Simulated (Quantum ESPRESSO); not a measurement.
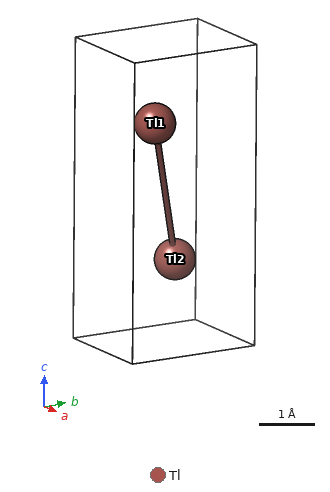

Fig. 1: The input geometry (ball-and-stick view of the cell of the calculation, seen slightly off an axis; atoms are numbered from 1 in the order of the input).

# Tl: single-point calculation

- system: Tl (P-1, 2 atoms in the cell)
- method: Kohn-Sham DFT of a periodic cell, PBE, PseudoDojo 0.4 SR PBE stringent, no spin polarisation (Quantum ESPRESSO 7.5)

The structure derives from an entry of the Crystallography Open Database.

### Input file
```
&CONTROL
  calculation = 'scf'
  prefix = 'pwscf'
  outdir = './tmp'
  pseudo_dir = './pseudo'
  tprnfor = .true.
  tstress = .true.
  disk_io = 'nowf'
/
&SYSTEM
  ibrav = 0
  nat = 2
  ntyp = 1
  ecutwfc = 90
  nbnd = 30
  occupations = 'smearing'
  smearing = 'fd'
  degauss = 0.00367493
/
&ELECTRONS
  conv_thr = 4d-10
  electron_maxstep = 120
  mixing_beta = 0.5
/
ATOMIC_SPECIES
Tl   204.3800 Tl.upf
CELL_PARAMETERS angstrom
   3.4075120000   -0.0478980000    0.0403060000
  -1.7452360000    3.0044130000   -0.0474050000
   0.0644360000   -0.0503070000    5.6294650000
ATOMIC_POSITIONS crystal
Tl     0.6666666667    0.3333333333    0.7500000000
Tl     0.3333333333    0.6666666667    0.2500000000
K_POINTS automatic
4 4 2 0 0 0
```

Launched with:
```bash
OMP_NUM_THREADS=1 mpirun -n 2 pw.x -nk 2 -in pw.in > pw.out
```

### Output
```
This program is part of the open-source Quantum ESPRESSO suite
     for quantum simulation of materials; please cite
         "P. Giannozzi et al., J. Phys.:Condens. Matter 21 395502 (2009);
         "P. Giannozzi et al., J. Phys.:Condens. Matter 29 465901 (2017);
         "P. Giannozzi et al., J. Chem. Phys. 152 154105 (2020);
          URL
     in publications or presentations arising from this work. More details at

     Message from routine setup:
     using ibrav=0 with symmetry is DISCOURAGED, use correct ibrav instead

     K-points division:     npool     =       2
     Subspace diagonalization in iterative solution of the eigenvalue problem:
     a serial algorithm will be used

     G-vector sticks info
     --------------------
     sticks:   dense  smooth     PW     G-vecs:    dense   smooth      PW
     Sum        1041    1041    313                44513    44513    7565

     Using Slab Decomposition

     bravais-lattice index     =            0
     lattice parameter (alat)  =       6.4404  a.u.
     unit-cell volume          =     385.6621 (a.u.)^3
     number of atoms/cell      =            2
     number of atomic types    =            1
     number of electrons       =        42.00
     number of Kohn-Sham states=           30
     kinetic-energy cutoff     =      90.0000  Ry
     charge density cutoff     =     360.0000  Ry
     scf convergence threshold =      4.0E-10
     mixing beta               =       0.5000
     number of iterations used =            8  plain     mixing
     Exchange-correlation= PBE
                           (   1   4   3   4   0   0   0)

     celldm(1)=   6.440351  celldm(2)=   0.000000  celldm(3)=   0.000000
     celldm(4)=   0.000000  celldm(5)=   0.000000  celldm(6)=   0.000000

     crystal axes: (cart. coord. in units of alat)
               a(1) = (   0.999831  -0.014054   0.011827 )
               a(2) = (  -0.512087   0.881554  -0.013910 )
               a(3) = (   0.018907  -0.014761   1.651796 )

     reciprocal axes: (cart. coord. in units 2 pi/alat)
               b(1) = (  1.008477  0.585715 -0.006309 )
               b(2) = (  0.015959  1.143789  0.010039 )
               b(3) = ( -0.007086  0.005438  0.605531 )

     PseudoPot. # 1 for Tl read from file:
     Tl.upf
     Pseudo is Norm-conserving + core correction, Zval = 21.0
     Generated using ONCVPSP code by D. R. Hamann
     Using radial grid of 2026 points,  7 beta functions with:
                l(1) =   0
                l(2) =   0
                l(3) =   1
                l(4) =   1
                l(5) =   2
                l(6) =   2
                l(7) =   3

     atomic species   valence    mass     pseudopotential
     Tl               21.00   204.38000     Tl( 1.00)

      2 Sym. Ops., with inversion, found

   Cartesian axes

     site n.     atom                  positions (alat units)
         1        Tl     tau(   1) = (   0.5100387   0.2734111   1.2420950  )
         2        Tl     tau(   2) = (  -0.0033873   0.5793277   0.4076182  )

     number of k points=    20  Fermi-Dirac smearing, width (Ry)=  0.0037
                       cart. coord. in units 2pi/alat
        k(    1) = (   0.0000000   0.0000000   0.0000000), wk =   0.0625000
        k(    2) = (   0.0035431  -0.0027190  -0.3027656), wk =   0.0625000
        k(    3) = (   0.0039898   0.2859473   0.0025097), wk =   0.1250000
        k(    4) = (   0.0075328   0.2832283  -0.3002560), wk =   0.1250000
        k(    5) = (  -0.0079795  -0.5718946  -0.0050193), wk =   0.0625000
        k(    6) = (  -0.0044365  -0.5746136  -0.3077850), wk =   0.0625000
        k(    7) = (   0.2521191   0.1464288  -0.0015773), wk =   0.1250000
        k(    8) = (   0.2556622   0.1437098  -0.3043429), wk =   0.1250000
        k(    9) = (   0.2561089   0.4323761   0.0009324), wk =   0.1250000
        k(   10) = (   0.2596520   0.4296571  -0.3018332), wk =   0.1250000
        k(   11) = (   0.2441396  -0.4254658  -0.0065966), wk =   0.1250000
        k(   12) = (   0.2476827  -0.4281848  -0.3093622), wk =   0.1250000
        k(   13) = (   0.2481294  -0.1395185  -0.0040869), wk =   0.1250000
        k(   14) = (   0.2516724  -0.1422375  -0.3068526), wk =   0.1250000
        k(   15) = (  -0.5042383  -0.2928576   0.0031545), wk =   0.0625000
        k(   16) = (  -0.5006952  -0.2955767  -0.2996111), wk =   0.0625000
        k(   17) = (  -0.5002485  -0.0069103   0.0056642), wk =   0.1250000
        k(   18) = (  -0.4967054  -0.0096294  -0.2971014), wk =   0.1250000
        k(   19) = (  -0.5122178  -0.8647522  -0.0018648), wk =   0.0625000
        k(   20) = (  -0.5086747  -0.8674713  -0.3046304), wk =   0.0625000

     Dense  grid:    44513 G-vectors     FFT dimensions: (  40,  40,  72)

     Initial potential from superposition of free atoms

     starting charge      41.9900, renormalised to      42.0000
     Starting wfcs are   26 randomized atomic wfcs +    4 random wfcs

     Self-consistent Calculation

     iteration #  1     ecut=    90.00 Ry     beta= 0.50
     Davidson diagonalization with overlap
     ethr =  1.00E-02,  avg # of iterations =  4.3

     Threshold (ethr) on eigenvalues was too large:
     Diagonalizing with lowered threshold

     Davidson diagonalization with overlap
     ethr =  2.28E-05,  avg # of iterations =  3.9

     total energy              =    -764.21568903 Ry
     estimated scf accuracy    <       0.01011433 Ry

     iteration #  2     ecut=    90.00 Ry     beta= 0.50
     Davidson diagonalization with overlap
     ethr =  2.41E-05,  avg # of iterations =  2.0

     total energy              =    -764.21779256 Ry
     estimated scf accuracy    <       0.00040958 Ry

     iteration #  3     ecut=    90.00 Ry     beta= 0.50
     Davidson diagonalization with overlap
     ethr =  9.75E-07,  avg # of iterations =  1.2

     total energy              =    -764.21779142 Ry
     estimated scf accuracy    <       0.00007808 Ry

     iteration #  4     ecut=    90.00 Ry     beta= 0.50
     Davidson diagonalization with overlap
     ethr =  1.86E-07,  avg # of iterations =  2.0

     total energy              =    -764.21779776 Ry
     estimated scf accuracy    <       0.00000372 Ry

     iteration #  5     ecut=    90.00 Ry     beta= 0.50
     Davidson diagonalization with overlap
     ethr =  8.87E-09,  avg # of iterations =  2.0

     total energy              =    -764.21779814 Ry
     estimated scf accuracy    <       0.00000062 Ry

     iteration #  6     ecut=    90.00 Ry     beta= 0.50
     Davidson diagonalization with overlap
     ethr =  1.47E-09,  avg # of iterations =  2.0

     total energy              =    -764.21779824 Ry
     estimated scf accuracy    <       0.00000056 Ry

     iteration #  7     ecut=    90.00 Ry     beta= 0.50
     Davidson diagonalization with overlap
     ethr =  1.33E-09,  avg # of iterations =  2.0

     total energy              =    -764.21779835 Ry
     estimated scf accuracy    <          1.2E-09 Ry

     iteration #  8     ecut=    90.00 Ry     beta= 0.50
     Davidson diagonalization with overlap
     ethr =  2.88E-12,  avg # of iterations =  2.8

     End of self-consistent calculation

          k = 0.0000 0.0000 0.0000 (  5541 PWs)   bands (ev):

  -113.6045-113.6043 -58.7057 -58.7043 -58.7037 -58.6960 -58.6921 -58.6905
     1.4463   1.6451   1.6553   1.7070   1.7421   1.7861   1.8551   1.8573
     2.1529   2.1572   3.1985   7.8701  10.3155  21.3625  21.7331  23.3091
    23.4884  23.6365  23.8134  24.5305  26.3639  27.5374

          k = 0.0035-0.0027-0.3028 (  5568 PWs)   bands (ev):

  -113.6044-113.6044 -58.7051 -58.7049 -58.6999 -58.6998 -58.6914 -58.6913
     1.5603   1.5666   1.6405   1.6465   1.7149   1.7175   2.0246   2.0315
     2.0703   2.0752   4.5838   4.5871  16.2072  16.2088  22.1171  22.2996
    22.6543  22.7646  24.0245  24.0974  26.1919  26.3373

          k = 0.0040 0.2859 0.0025 (  5573 PWs)   bands (ev):

  -113.6044-113.6043 -58.7075 -58.7064 -58.7025 -58.6969 -58.6938 -58.6926
     1.4421   1.6364   1.6919   1.7251   1.7781   1.8983   1.9448   1.9747
     1.9811   2.1815   4.4297   8.6622  11.7692  15.1453  18.6856  18.9707
    21.1500  22.4824  23.0026  24.4710  25.5652  26.1740

          k = 0.0075 0.2832-0.3003 (  5572 PWs)   bands (ev):

  -113.6044-113.6043 -58.7071 -58.7070 -58.6998 -58.6995 -58.6935 -58.6927
     1.5204   1.5347   1.6502   1.6694   1.8664   1.8770   1.9994   2.0166
     2.0586   2.0688   5.7441   5.8404  15.6184  15.7235  17.7910  17.9102
    20.3682  20.5313  22.7971  22.8121  26.6786  27.3285

          k =-0.0080-0.5719-0.0050 (  5564 PWs)   bands (ev):

  -113.6043-113.6043 -58.7095 -58.7089 -58.7007 -58.6982 -58.6952 -58.6945
     1.3166   1.4997   1.5345   1.6863   1.8589   1.8872   2.1293   2.1829
     2.1963   2.2243   7.5257   8.5953  12.3825  13.5175  14.5528  16.9663
    17.5042  21.5411  21.7704  23.3322  26.1364  27.0908

          k =-0.0044-0.5746-0.3078 (  5566 PWs)   bands (ev):

  -113.6043-113.6043 -58.7094 -58.7093 -58.6999 -58.6993 -58.6953 -58.6938
     1.4539   1.4540   1.4870   1.4877   1.9224   1.9355   2.1699   2.1702
     2.2133   2.2190   8.4502   8.6122  10.9200  10.9861  18.9785  19.0649
    19.0852  19.3931  22.1253  22.1331  23.4776  23.8786

          k = 0.2521 0.1464-0.0016 (  5551 PWs)   bands (ev):

  -113.6044-113.6043 -58.7091 -58.7079 -58.7024 -58.6968 -58.6932 -58.6914
     1.4893   1.6570   1.6825   1.7335   1.7871   1.8960   1.9218   1.9595
     1.9699   2.1796   4.4755   8.7153  11.8295  15.4626  18.5442  18.8783
    21.4090  22.2112  22.5758  24.1925  25.6237  25.6897

          k = 0.2557 0.1437-0.3043 (  5558 PWs)   bands (ev):

  -113.6043-113.6043 -58.7088 -58.7086 -58.6995 -58.6991 -58.6924 -58.6923
     1.5522   1.5621   1.6721   1.6822   1.8524   1.8577   1.9945   2.0037
     2.0489   2.0556   5.8097   5.8709  15.9117  15.9659  17.8985  17.9589
    19.9935  20.0707  22.3956  22.4116  27.1255  27.5353

          k = 0.2561 0.4324 0.0009 (  5546 PWs)   bands (ev):

  -113.6043-113.6043 -58.7109 -58.7100 -58.7005 -58.6982 -58.6950 -58.6935
     1.4974   1.5988   1.6167   1.6939   1.8636   1.8906   1.9758   2.0037
     2.1535   2.2133   6.9267   9.6797  13.2021  13.4186  14.3382  16.6369
    17.6994  18.4625  20.6640  26.5798  27.2996  28.0858

          k = 0.2597 0.4297-0.3018 (  5560 PWs)   bands (ev):

  -113.6043-113.6043 -58.7107 -58.7106 -58.6996 -58.6991 -58.6946 -58.6935
     1.5129   1.5313   1.7065   1.7094   1.8489   1.8622   1.9418   1.9493
     2.2037   2.2243   8.1100   8.1713  12.8257  13.0340  15.1584  15.2459
    19.6483  19.7623  24.4006  25.0183  25.1432  25.7584

          k = 0.2441-0.4255-0.0066 (  5553 PWs)   bands (ev):

  -113.6043-113.6043 -58.7089 -58.7077 -58.7008 -58.6982 -58.6956 -58.6954
     1.5137   1.6092   1.6179   1.7266   1.8482   1.8865   1.9471   1.9868
     2.1538   2.1889   6.7264   9.5832  13.3306  13.4815  14.1868  16.7315
    17.7247  18.4903  20.6891  27.3581  27.7691  27.8198

          k = 0.2477-0.4282-0.3094 (  5570 PWs)   bands (ev):

  -113.6043-113.6043 -58.7084 -58.7084 -58.7003 -58.6996 -58.6959 -58.6941
     1.5327   1.5474   1.7073   1.7142   1.8470   1.8623   1.9261   1.9304
     2.1922   2.2006   7.8319   8.0724  13.0473  13.1781  15.0812  15.2504
    19.3237  19.9099  24.5410  24.8339  25.4708  25.7145

          k = 0.2481-0.1395-0.0041 (  5570 PWs)   bands (ev):

  -113.6044-113.6043 -58.7072 -58.7059 -58.7025 -58.6968 -58.6941 -58.6929
     1.4290   1.6280   1.6918   1.7341   1.7698   1.9000   1.9503   1.9760
     1.9859   2.1832   4.4193   8.6441  11.7600  15.0725  18.6068  19.0649
    21.1118  22.5547  23.1865  24.4709  25.5333  26.3531

          k = 0.2517-0.1422-0.3069 (  5573 PWs)   bands (ev):

  -113.6044-113.6043 -58.7066 -58.7065 -58.6999 -58.6997 -58.6938 -58.6929
     1.5070   1.5283   1.6440   1.6726   1.8673   1.8827   1.9991   2.0242
     2.0569   2.0739   5.7021   5.8601  15.5089  15.6855  17.7406  17.9430
    20.4770  20.6554  22.8397  22.9138  26.3928  27.4621

          k =-0.5042-0.2929 0.0032 (  5566 PWs)   bands (ev):

  -113.6043-113.6043 -58.7125 -58.7114 -58.7003 -58.6983 -58.6944 -58.6923
     1.3481   1.4781   1.5502   1.6668   1.8533   1.9142   2.1221   2.1954
     2.1993   2.2379   7.7632   8.7464  12.4740  13.6123  14.7514  16.9992
    17.0950  20.9858  21.3058  22.9357  25.5274  26.6431

          k =-0.5007-0.2956-0.2996 (  5556 PWs)   bands (ev):

  -113.6043-113.6043 -58.7123 -58.7122 -58.6992 -58.6987 -58.6934 -58.6932
     1.4683   1.4696   1.4961   1.4965   1.9120   1.9189   2.1710   2.1773
     2.2239   2.2257   8.7076   8.8098  11.0202  11.0642  18.5670  18.5681
    19.0948  19.3254  21.8121  21.8512  23.6460  23.9220

          k =-0.5002-0.0069 0.0057 (  5558 PWs)   bands (ev):

  -113.6043-113.6043 -58.7105 -58.7094 -58.7006 -58.6982 -58.6953 -58.6937
     1.5016   1.5993   1.6181   1.7002   1.8588   1.8915   1.9702   1.9999
     2.1558   2.2061   6.8873   9.6524  13.2137  13.4438  14.3181  16.6299
    17.7599  18.4352  20.6724  26.6271  27.4863  27.9733

          k =-0.4967-0.0096-0.2971 (  5547 PWs)   bands (ev):

  -113.6043-113.6043 -58.7103 -58.7102 -58.6996 -58.6992 -58.6948 -58.6937
     1.5186   1.5330   1.7058   1.7128   1.8483   1.8618   1.9387   1.9448
     2.2031   2.2170   7.9982   8.2083  12.8717  13.0455  15.1394  15.2663
    19.4331  19.9467  24.3608  24.9455  25.4219  25.6388

          k =-0.5122-0.8648-0.0019 (  5568 PWs)   bands (ev):

  -113.6043-113.6043 -58.7087 -58.7077 -58.7008 -58.6981 -58.6955 -58.6955
     1.3071   1.5050   1.5291   1.6948   1.8510   1.8872   2.1332   2.1797
     2.1960   2.2208   7.4683   8.5566  12.3513  13.4667  14.5424  16.9468
    17.6173  21.7355  21.8793  23.3561  26.4492  27.0205

          k =-0.5087-0.8675-0.3046 (  5584 PWs)   bands (ev):

  -113.6043-113.6043 -58.7084 -58.7083 -58.6999 -58.6998 -58.6958 -58.6941
     1.4446   1.4457   1.4882   1.4913   1.9222   1.9421   2.1647   2.1795
     2.2096   2.2128   8.3397   8.6092  10.8814  10.9917  18.8275  19.2122
    19.2138  19.4783  22.1710  22.2072  23.3474  23.9891

     the Fermi energy is    13.2886 ev

!    total energy              =    -764.21779835 Ry
     estimated scf accuracy    <          1.0E-10 Ry
     smearing contrib. (-TS)   =      -0.00119096 Ry
     internal energy E=F+TS    =    -764.21660739 Ry

     The total energy is F=E-TS. E is the sum of the following terms:
     one-electron contribution =    -379.45281108 Ry
     hartree contribution      =     193.85181054 Ry
     xc contribution           =    -137.73424831 Ry
     ewald contribution        =    -440.88135854 Ry

     convergence has been achieved in   8 iterations

     Forces acting on atoms (cartesian axes, Ry/au):

     atom    1 type  1   force =    -0.00106083   -0.00009194    0.00045863
     atom    2 type  1   force =     0.00106083    0.00009194   -0.00045863

     Total force =     0.001640     Total SCF correction =     0.000105

     Computing stress (Cartesian axis) and pressure

          total   stress  (Ry/bohr**3)                   (kbar)     P=       50.52
   0.00038327  -0.00010487  -0.00000876           56.38      -15.43       -1.29
  -0.00010487   0.00047576   0.00002045          -15.43       69.99        3.01
  -0.00000876   0.00002045   0.00017125           -1.29        3.01       25.19

=------------------------------------------------------------------------------=
   JOB DONE.
=------------------------------------------------------------------------------=
```

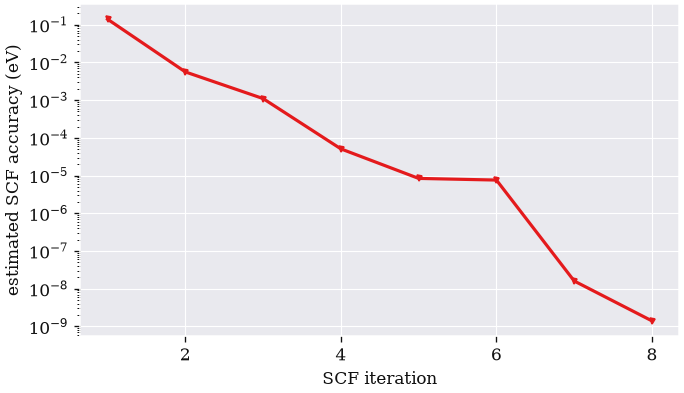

Fig. 2: Convergence of the self-consistent field: estimated SCF accuracy against the iteration. The field takes 8 iterations in all.

### Key numbers

| quantity | value |
| --- | --- |
| outcome | converged |
| space group (tolerance 0.01 Å) | P-1 (2) |
| electrons treated | 42 |
| free energy | −10397.7128 eV |
| Fermi energy | 13.289 eV |
| gap on the k-point mesh | none (metallic) |
| pressure | 5.05 GPa |
| largest force (length of the vector) | 0.030 eV/Å |
| hardware | 2 threads of Arm Neoverse V2, 24 GiB of memory available, shared host |
| wall time | 22 s (CPU time 44 s) |
| peak memory | 0.24 GiB |

Points of doubt noted for this run: coarse mesh. Spin–orbit coupling is left out, which matters for Tl. The k-point mesh is coarse for a cell of this size, so the results may not be converged.
